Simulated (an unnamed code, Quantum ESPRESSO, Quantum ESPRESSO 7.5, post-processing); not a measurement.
**Pb(100), 5 layers against a metal electrode**

How does the Fermi level of Pb(100), 5 layers move as charge is added against a counter-electrode?

Calculated with Quantum ESPRESSO 7.5; plane-wave DFT, PBE, GBRV ultrasoft pseudopotentials (geometry by the unnamed code with PAW datasets; geometry under PBE).

**Measured values to reproduce.**

“Anisotropic work function of elemental crystals” (2019, arxiv:1902.07811) quotes from earlier work for Pb (polycrystalline sample, no single face): work function, loosely compared (polycrystalline sample, no single face) 4.25 eV.

Most raw output is cut from this account.

## (1) The structure

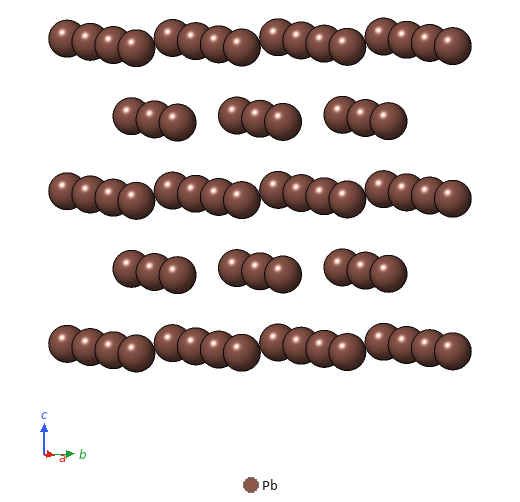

Start, viewed from the side, with the c axis up; lead brown. 3×3×1 cells are drawn. Some periodic images of atoms are drawn too.

The cell holds 5 atoms: 5 Pb. Its edges and angles: a = 3.500 Å, b = 3.500 Å, c = 24.900 Å, α = 90.0°, β = 90.0°, γ = 90.0°. It derives from Pb. Vacuum lies along c.

## (2) Geometry from the unnamed code

A relaxation in the unnamed code fixes the structure of this slab for the runs on it.

input.yaml reads:

```yaml
crystal:
  lattice:
    - [3.5001785669, 0.0, 0.0]
    - [0.0, 3.5001785669, 0.0]
    - [0.0, 0.0, 24.9]
  atoms:
    - { symbol: Pb, position: [0.0, 0.0, 0.3012048193] }
    - { symbol: Pb, position: [0.5, 0.5, 0.4006024096] }
    - { symbol: Pb, position: [0.0, 0.0, 0.5] }
    - { symbol: Pb, position: [0.5, 0.5, 0.5993975904] }
    - { symbol: Pb, position: [0.0, 0.0, 0.6987951807] }
kpoints:
  mp_grid: { grid: [8, 8, 1] }
hamiltonian:
  xc: pbe
scf:
  occupations: { method: fermi_dirac, width: 0.1 }
  convergence: { dr2_threshold: 1.0e-08 }
efield:
  axis: 3
  dipole_correction: true
  ramp_position: 0.97
  ramp_width: 0.04
relax:
  f_tol: 0.01
  constraints: [{ sites: [0, 1, 2] }]
output:
  write_potential: true
  write_density: true
  volumetric_format: npy
```

The run is started by

```console
dft run input.yaml --threads 4 --pin off --max-ram 8192MiB --backend cpu --events-out ev --progress --plain --runs-dir out
```

It took 14 s on 4 threads of Arm Neoverse V2, shared host; peak memory 0.64 GiB.

The steps of the relaxation:

| step | energy less that of the first step (eV) | largest force component (eV/Å) |
| --- | --- | --- |
| 1 | 0.0000 | 0.4819 |
| 2 | -0.0483 | 0.1003 |
| 3 | -0.0526 | 0.0214 |
| 4 | -0.0529 | 0.0114 |
| 5 | -0.0529 | 0.0023 |

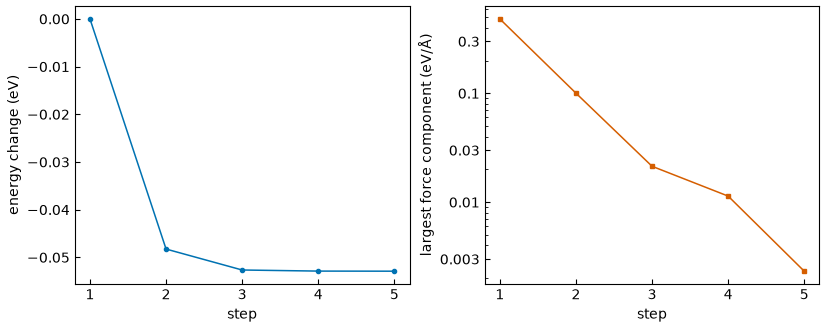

Energy and largest force along the relaxation.

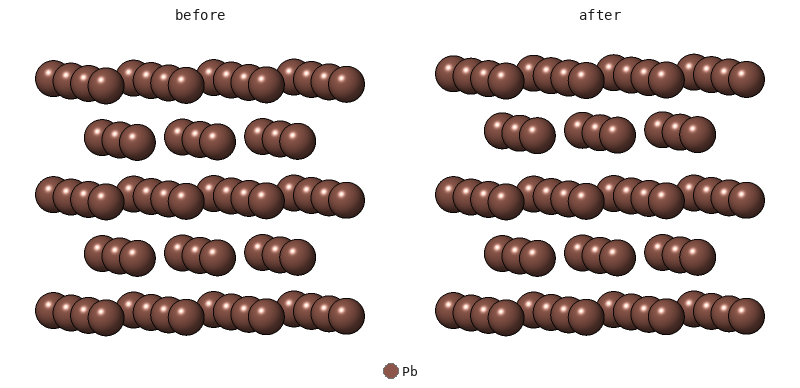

The structure before and after the relaxation, drawn at the same scale.

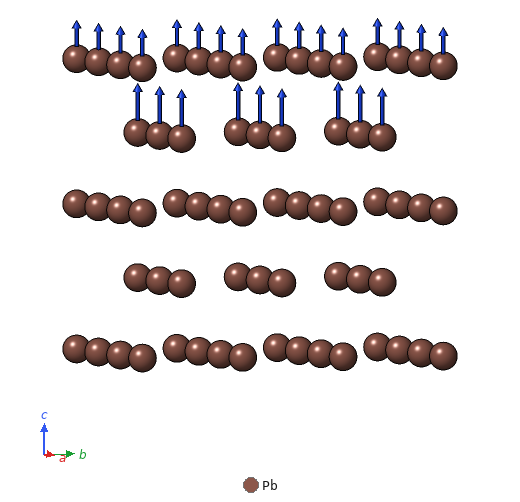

Displacements in the relaxation, exaggerated; the longest in the cell stands for 0.29 Å. 3×3×1 cells are drawn. Some periodic images of atoms are drawn too.

The atoms that moved most (Å):

| atom | dx | dy | dz | length |
| --- | --- | --- | --- | --- |
| Pb4 | 0.000 | 0.000 | 0.288 | 0.288 |
| Pb5 | 0.000 | 0.000 | 0.208 | 0.208 |

The relaxed structure:

```cif
data_structure
_symmetry_space_group_name_H-M 'P 1'
_symmetry_Int_Tables_number 1
_cell_length_a 3.5002
_cell_length_b 3.5002
_cell_length_c 24.9000
_cell_angle_alpha 90.000
_cell_angle_beta 90.000
_cell_angle_gamma 90.000
_cell_volume 305.06
loop_
_atom_site_label
_atom_site_type_symbol
_atom_site_fract_x
_atom_site_fract_y
_atom_site_fract_z
_atom_site_occupancy
Pb1 Pb 0.00000 0.00000 0.30120 1
Pb2 Pb 0.50000 0.50000 0.40060 1
Pb3 Pb 0.00000 0.00000 0.50000 1
Pb4 Pb 0.50000 0.50000 0.61095 1
Pb5 Pb 0.00000 0.00000 0.70715 1
```

The relaxation lowers the energy by 11 meV an atom. Held were the atoms numbered 1, 2 and 3; the forces quoted are those on the free ones.

Read from the output:

| Item | Value |
| --- | --- |
| free energy | -59531.6203 eV |
| energy at zero smearing | -59531.5739 eV |
| smearing term TS | 0.09280 eV |
| Fermi energy | 3.570 eV |
| symmetry operations | 8 |
| work function of the upper face | 3.757 eV |
| work function of the lower face | 3.699 eV |
| dipole along the normal | -0.003975 e·Å |

## (3) Ground state: charge -0.0368 e

ESM with bc3 puts vacuum below and a metal electrode at the cell's upper end, z = c/2, which holds the counter charge and sets the zero of potential. tot_charge counts missing electrons, so a negative value adds electrons. The energies and forces that the log prints for charged cells are not used here.

Level of this step: plane-wave DFT, PBE, GBRV ultrasoft pseudopotentials (Quantum ESPRESSO 7.5).

q0.in reads:

```
&control
  prefix = 'q0'
  outdir = './out'
  pseudo_dir = './pseudo'
  calculation = 'scf'
  tprnfor = .true.
/
&system
  ibrav = 0
  nat = 5
  ntyp = 1
  ecutwfc = 40
  ecutrho = 200
  occupations = 'smearing'
  smearing = 'mv'
  degauss = 0.02
  assume_isolated = 'esm'
  esm_bc = 'bc3'
  tot_charge = -0.0368
/
&electrons
  conv_thr = 1e-08
  mixing_beta = 0.4
  electron_maxstep = 120
  mixing_mode = 'local-TF'
/
ATOMIC_SPECIES
  Pb  207.2000  pb_pbe_v1.uspp.F.UPF
CELL_PARAMETERS angstrom
  3.50017856690000 0.00000000000000 0.00000000000000
  0.00000000000000 3.50017856690000 0.00000000000000
  0.00000000000000 0.00000000000000 24.90000000000000
ATOMIC_POSITIONS crystal
  Pb  0.000000000000 0.000000000000 -0.102572217809
  Pb  0.500000000000 0.500000000000 -0.003174627509
  Pb  0.000000000000 0.000000000000 0.096222962891
  Pb  0.500000000000 0.500000000000 0.207177562154
  Pb  -0.000000000000 0.000000000000 0.303375430660
K_POINTS automatic
  8 8 1 0 0 0
```

The run is started by

```console
OMP_NUM_THREADS=1 mpirun -n 4 pw.x -nk 4 -in q0.in > q0.out
```

This step gave:

| Item | Value |
| --- | --- |
| Fermi energy | -2.062 eV |
| vacuum line at the lower end of the cell, over the Fermi level | 3.717 eV |
| slope of the potential above | -0.5376 eV/Å |
| vacuum line at the upper end of the cell, over the Fermi level | 2.062 eV |

The potential energy, planar mean oscillates, so the rows of the table below give means over windows of 2.59 Å about each position, cut where the curve ends. Its maxima inside the range that stand out by 2 % of the span (Å: eV): -1.3: 0.0213, 1.1: -0.0938, 3.8: 1.16, 6.3: -0.387, 9.8: 3.24. Its minima: -2.5: -13.4, -0.1: -13.5, 2.4: -13.5, 5.2: -13.5, 7.5: -13.4.

Electrostatic potential energy of an electron; zero at the Fermi level. Potential energy, planar mean against z; means over each step:

| z (Å) | potential energy, planar mean (eV) |
| --- | --- |
| -11.15 | 3.72 |
| -8.56 | 3.71 |
| -5.97 | 3.66 |
| -3.38 | -4.02 |
| -0.79 | -6.59 |
| 1.79 | -6.56 |
| 4.38 | -5.46 |
| 6.97 | -6.74 |
| 9.56 | 2.23 |
| 12.15 | 2.52 |

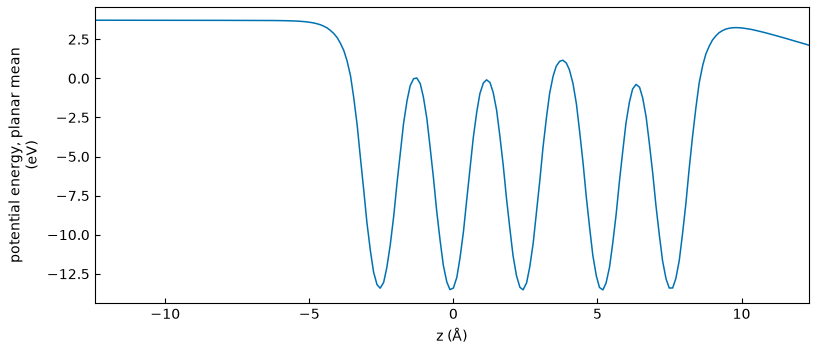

Potential energy, planar mean against z.

The run needed 36 iterations to bring the estimated error under 1e-08 Ry.

Inside the slab this potential holds the local part of the pseudopotentials, which can be repulsive at the nuclei; only its value in the vacuum has a meaning of its own.

Gauss's law asks for a slope of 180.95 q/A = -0.544 eV/Å in the gap; the run gives -0.538.

## (4) SCF with pw.x: charge -0.0184 e

The charge is stepped; where the run before has converged, its density is the start.

q1.in, as its differences from the input of step 3:

```diff
@@ -1,3 +1,3 @@
 &control
-  prefix = 'q0'
+  prefix = 'q1'
   outdir = './out'
@@ -18,3 +18,3 @@
   esm_bc = 'bc3'
-  tot_charge = -0.0368
+  tot_charge = -0.0184
 /
@@ -25,2 +25,3 @@
   mixing_mode = 'local-TF'
+  startingpot = 'file'
 /
```

The run is started by

```console
cp -r out/q0.save out/q1.save
OMP_NUM_THREADS=1 mpirun -n 4 pw.x -nk 4 -in q1.in > q1.out
```

Read from the output:

* Fermi energy: -2.892 eV
* vacuum line at the lower end of the cell, over the Fermi level: 3.708 eV
* slope of the potential above: -0.2674 eV/Å
* vacuum line at the upper end of the cell, over the Fermi level: 2.893 eV

The electrode's potential over the Fermi level goes from 2.062 to 2.893 eV, the far face's from 3.717 to 3.708 eV.

## (5) SCF with pw.x

q2.in, as its differences from the input of step 4:

```diff
@@ -1,3 +1,3 @@
 &control
-  prefix = 'q1'
+  prefix = 'q2'
   outdir = './out'
@@ -18,3 +18,3 @@
   esm_bc = 'bc3'
-  tot_charge = -0.0184
+  tot_charge = 0.0
 /
```

The run is started by

```console
cp -r out/q1.save out/q2.save
OMP_NUM_THREADS=1 mpirun -n 4 pw.x -nk 4 -in q2.in > q2.out
```

Read from the output:

* Fermi energy: -3.752 eV
* vacuum line at the lower end of the cell, over the Fermi level: 3.700 eV
* slope of the potential above: 0.003630 eV/Å
* vacuum line at the upper end of the cell, over the Fermi level: 3.753 eV

The run needed 24 iterations to bring the estimated error under 1e-08 Ry.

The electrode's potential over the Fermi level goes from 2.893 to 3.753 eV, the far face's from 3.708 to 3.700 eV.

## (6) Ground state: charge 0.0184 e

q3.in, as its differences from the input of step 5:

```diff
@@ -1,3 +1,3 @@
 &control
-  prefix = 'q2'
+  prefix = 'q3'
   outdir = './out'
@@ -18,3 +18,3 @@
   esm_bc = 'bc3'
-  tot_charge = 0.0
+  tot_charge = 0.0184
 /
```

The run is started by

```console
cp -r out/q2.save out/q3.save
OMP_NUM_THREADS=1 mpirun -n 4 pw.x -nk 4 -in q3.in > q3.out
```

Read from the output:

```
Fermi energy                                                   : -4.637 eV
vacuum line at the lower end of the cell, over the Fermi level : 3.703 eV
slope of the potential above                                   : 0.2753 eV/Å
vacuum line at the upper end of the cell, over the Fermi level : 4.638 eV
```

The electrode's potential over the Fermi level goes from 3.753 to 4.638 eV, the far face's from 3.700 to 3.703 eV.

## (7) Ground state: charge 0.0368 e

q4.in, as its differences from the input of step 6:

```diff
@@ -1,3 +1,3 @@
 &control
-  prefix = 'q3'
+  prefix = 'q4'
   outdir = './out'
@@ -18,3 +18,3 @@
   esm_bc = 'bc3'
-  tot_charge = 0.0184
+  tot_charge = 0.0368
 /
```

The run is started by

```console
cp -r out/q3.save out/q4.save
OMP_NUM_THREADS=1 mpirun -n 4 pw.x -nk 4 -in q4.in > q4.out
```

Read from the output:

- Fermi energy: -5.540 eV
- vacuum line at the lower end of the cell, over the Fermi level: 3.701 eV
- slope of the potential above: 0.5473 eV/Å
- vacuum line at the upper end of the cell, over the Fermi level: 5.543 eV

The electrode's potential over the Fermi level goes from 4.638 to 5.543 eV, the far face's from 3.703 to 3.701 eV.

## (8) SCF with pw.x: charge 0.0735 e

q5.in, as its differences from the input of step 7:

```diff
@@ -1,3 +1,3 @@
 &control
-  prefix = 'q4'
+  prefix = 'q5'
   outdir = './out'
@@ -18,3 +18,3 @@
   esm_bc = 'bc3'
-  tot_charge = 0.0368
+  tot_charge = 0.0735
 /
```

The run is started by

```console
cp -r out/q4.save out/q5.save
OMP_NUM_THREADS=1 mpirun -n 4 pw.x -nk 4 -in q5.in > q5.out
```

Read from the output:

```
Fermi energy                                                   : -7.395 eV
vacuum line at the lower end of the cell, over the Fermi level : 3.698 eV
slope of the potential above                                   : 1.090 eV/Å
vacuum line at the upper end of the cell, over the Fermi level : 7.398 eV
```

The electrode's potential over the Fermi level goes from 5.543 to 7.398 eV, the far face's from 3.701 to 3.698 eV.

Gauss's law asks for a slope of 180.95 q/A = 1.086 eV/Å in the gap; the run gives 1.090.

Each curve counts from the Fermi level of its own run.

The potential energy (potential at -0.0368 e) oscillates, so the rows of the table below give means over windows of 2.59 Å about each position, cut where the curve ends. Its maxima inside the range that stand out by 2 % of the span (Å: eV): -1.3: 0.0213, 1.1: -0.0938, 3.8: 1.16, 6.3: -0.387, 9.8: 3.24. Its minima: -2.5: -13.4, -0.1: -13.5, 2.4: -13.5, 5.2: -13.5, 7.5: -13.4.

The runs together. Potential energy against z; means over each step:

| z (Å) | potential at -0.0368 e (eV) | potential at -0.0184 e (eV) | potential at 0 e (eV) | potential at 0.0184 e (eV) | potential at 0.0368 e (eV) | potential at 0.0735 e (eV) |
| --- | --- | --- | --- | --- | --- | --- |
| -11.15 | 3.72 | 3.71 | 3.70 | 3.70 | 3.70 | 3.70 |
| -8.56 | 3.71 | 3.70 | 3.70 | 3.70 | 3.70 | 3.70 |
| -5.97 | 3.66 | 3.66 | 3.66 | 3.66 | 3.66 | 3.66 |
| -3.38 | -4.02 | -4.02 | -4.03 | -4.02 | -4.02 | -4.03 |
| -0.79 | -6.59 | -6.60 | -6.60 | -6.60 | -6.60 | -6.61 |
| 1.79 | -6.56 | -6.57 | -6.57 | -6.57 | -6.57 | -6.57 |
| 4.38 | -5.46 | -5.46 | -5.45 | -5.45 | -5.44 | -5.43 |
| 6.97 | -6.74 | -6.74 | -6.75 | -6.75 | -6.75 | -6.75 |
| 9.56 | 2.23 | 2.37 | 2.53 | 2.70 | 2.88 | 3.28 |
| 12.15 | 2.52 | 3.12 | 3.75 | 4.40 | 5.07 | 6.47 |

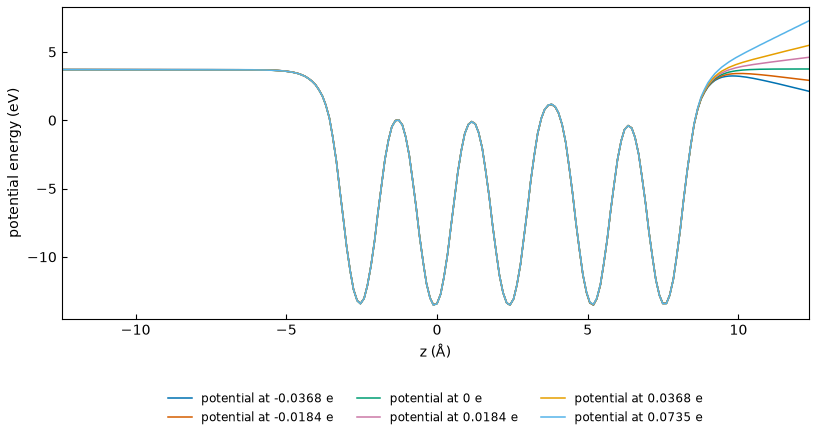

Potential energy against z.

## (9) Potential against charge, and the capacitance

Numbers from this step:

| Quantity | Value |
| --- | --- |
| mean capacitance (straight-line fit) | 2.699 μF/cm² |
| effective gap ε₀/C | 3.280 Å |

The electrode's potential less the Fermi level by charge of the slab:

| charge of the slab (1e13 e/cm²) | electrode's potential less the Fermi level (eV) |
| --- | --- |
| -3.00 | 2.06 |
| -1.50 | 2.89 |
| 0.00 | 3.75 |
| 1.50 | 4.64 |
| 3.00 | 5.54 |
| 6.00 | 7.40 |

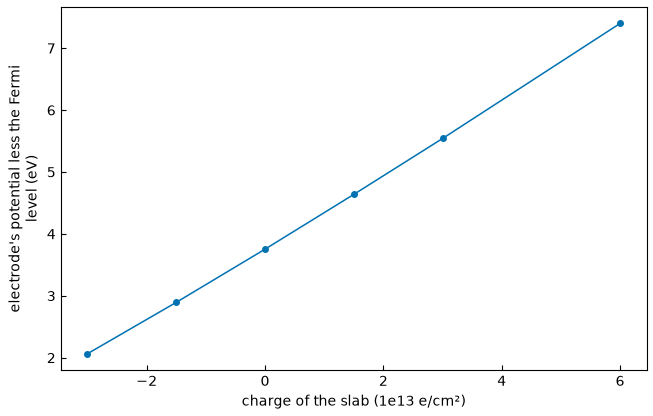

Electrode's potential less the Fermi level against charge of the slab.

The differential capacitance by charge of the slab:

| charge of the slab (1e13 e/cm²) | differential capacitance (μF/cm²) |
| --- | --- |
| -2.25 | 2.90 |
| -0.75 | 2.80 |
| 0.75 | 2.72 |
| 2.25 | 2.66 |
| 4.50 | 2.59 |

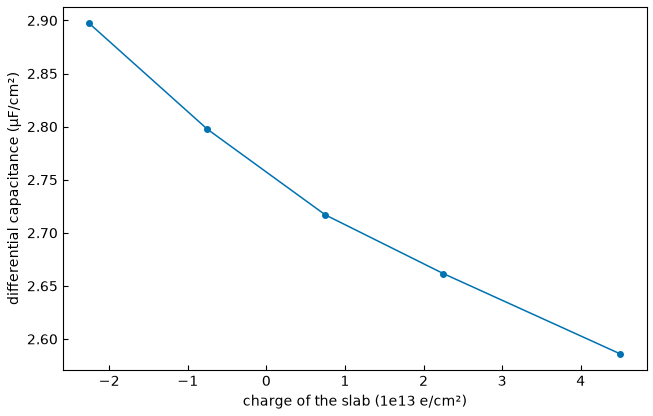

Differential capacitance against charge of the slab.

## (10) SCF with pw.x: constant Fermi level -3.0 eV

GC-SCF turns the question round: the Fermi level is set (gcscf_mu, against the electrode) and the charge is found.

mu0.in, as its differences from the input of step 8:

```diff
@@ -1,3 +1,3 @@
 &control
-  prefix = 'q5'
+  prefix = 'mu0'
   outdir = './out'
@@ -18,10 +18,14 @@
   esm_bc = 'bc3'
-  tot_charge = 0.0735
+  lgcscf = .true.
+  gcscf_mu = -3.0
+  gcscf_conv_thr = 0.001
 /
 &electrons
-  conv_thr = 1e-08
-  mixing_beta = 0.4
-  electron_maxstep = 120
-  mixing_mode = 'local-TF'
-  startingpot = 'file'
+  conv_thr = 1e-09
+  mixing_beta = 0.2
+  electron_maxstep = 160
+  mixing_mode = 'TF'
+  diagonalization = 'rmm-davidson'
+  diago_rmm_conv = .false.
+  diago_full_acc = .true.
 /
```

The run is started by

```console
OMP_NUM_THREADS=1 mpirun -n 4 pw.x -nk 4 -in mu0.in > mu0.out
```

Read from the output:

* Fermi energy: -3.000 eV
* charge found by GC-SCF: -0.01607 e
* vacuum line at the lower end of the cell, over the Fermi level: 3.710 eV
* slope of the potential above: -0.2332 eV/Å
* vacuum line at the upper end of the cell, over the Fermi level: 3.001 eV

The potential energy, planar mean oscillates, so the rows of the table below give means over windows of 2.54 Å about each position, cut where the curve ends. Its maxima inside the range that stand out by 2 % of the span (Å: eV): -1.3: 0.0211, 1.1: -0.0957, 3.8: 1.16, 6.3: -0.388, 10.1: 3.45. Its minima: -2.5: -13.4, -0.1: -13.5, 2.4: -13.5, 5.2: -13.5, 7.5: -13.4.

Electrostatic potential energy of an electron; zero at the Fermi level. The potential energy, planar mean by z; means over each step:

| z (Å) | potential energy, planar mean (eV) |
| --- | --- |
| -11.18 | 3.71 |
| -8.64 | 3.71 |
| -6.10 | 3.67 |
| -3.56 | -3.06 |
| -1.02 | -6.65 |
| 1.52 | -6.71 |
| 4.06 | -4.97 |
| 6.60 | -7.12 |
| 9.14 | 0.603 |
| 11.68 | 3.25 |

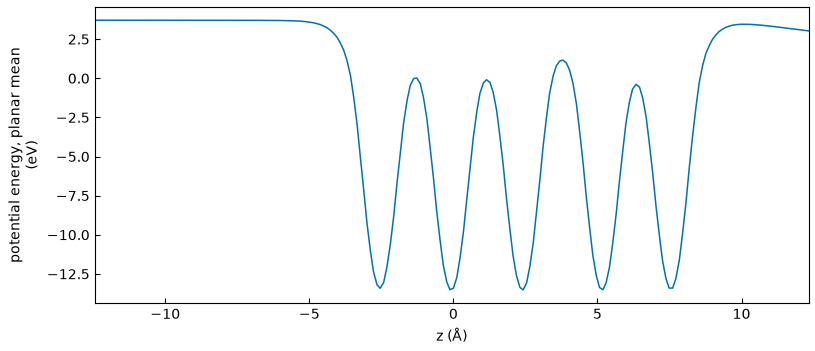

Potential energy, planar mean against z.

Gauss's law asks for a slope of 180.95 q/A = -0.237 eV/Å in the gap; the run gives -0.233.

## (11) Ground state: constant Fermi level -3.5 eV

mu1.in, as its differences from the input of step 10:

```diff
@@ -1,3 +1,3 @@
 &control
-  prefix = 'mu0'
+  prefix = 'mu1'
   outdir = './out'
@@ -19,3 +19,3 @@
   lgcscf = .true.
-  gcscf_mu = -3.0
+  gcscf_mu = -3.5
   gcscf_conv_thr = 0.001
```

The run is started by

```console
OMP_NUM_THREADS=1 mpirun -n 4 pw.x -nk 4 -in mu1.in > mu1.out
```

Read from the output:

| Property | Result |
| --- | --- |
| Fermi energy | -3.499 eV |
| charge found by GC-SCF | -0.005285 e |
| vacuum line at the lower end of the cell, over the Fermi level | 3.701 eV |
| slope of the potential above | -0.07428 eV/Å |
| vacuum line at the upper end of the cell, over the Fermi level | 3.500 eV |

Gauss's law asks for a slope of 180.95 q/A = -0.078 eV/Å in the gap; the run gives -0.074.

(Part 1 of 2 ends here.)

[Logs are printed without paths, hosts, clocks, repeated set-up lines and the standing remarks that a program may print on its own settings, such as how far it seeks lower states.]

[Hosts, paths, dates, database ids (printed as entryN), source tags and the programs' standing remarks are cut or masked in the printed files.]

[Maps of the electrostatic potential energy from the unnamed code leave out the sawtooth potential of an applied field or a dipole correction, so their vacuum need not be flat; planar profiles and work functions include it.]
